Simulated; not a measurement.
# SrGaSnH: conductivity and thermopower by direction

SrGaSnH, trigonal, space group P3m1 (No. 156), with a = 4.373 Å and c = 4.934 Å. The plot compares the c axis with directions perpendicular to it, at 300 K. The bands were computed in the unnamed code with LDA on 18 × 18 × 12 k-points. The curves assume rigid bands and one relaxation time τ for all carriers. The cell was relaxed with the same functional.

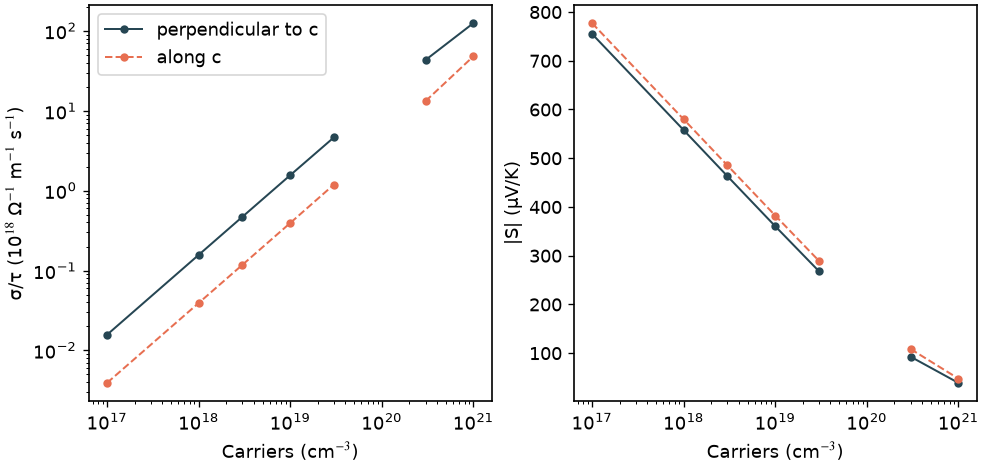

At 10¹⁹ electrons per cm³ σ/τ is 4.0 times as large perpendicular to c as along it, while |S| differs by 22 µV/K (360 perpendicular to c, 382 along it). That is typical of a band with unequal masses: the masses set the conductivity in each direction, while the Seebeck coefficient depends mainly on where the Fermi level lies. The ratio is that of σ/τ; a relaxation time that depends on direction would change it. Points that the mesh of k-points doesn't resolve are missing. Spin–orbit coupling is left out.

Wall times in the study that this comes from, which may hold more runs than are used here (unnamed code, LDA, SrGaSnH, 4 atoms, cutoff 420 eV), all on 2 threads of Intel Xeon 6975P-C (Granite Rapids), shared host:

| run | k-mesh | dense mesh | runs | wall time |
| --- | --- | --- | --- | --- |
| SCF | 6×6×4 | – | 1 | 2.3 s |
| cell relaxation | 9×9×8 | – | 3 | 9.5 to 40 s each |
| SCF | 9×9×8 | – | 1 | 4.2 s |
| SCF, dense-mesh levels and bands, from a saved state | 9×9×8 | 18×18×12 | 1 | 20 s |
| SCF and states at listed k-points, from a saved state | 9×9×8 | – | 3 | 5 to 12 s each |
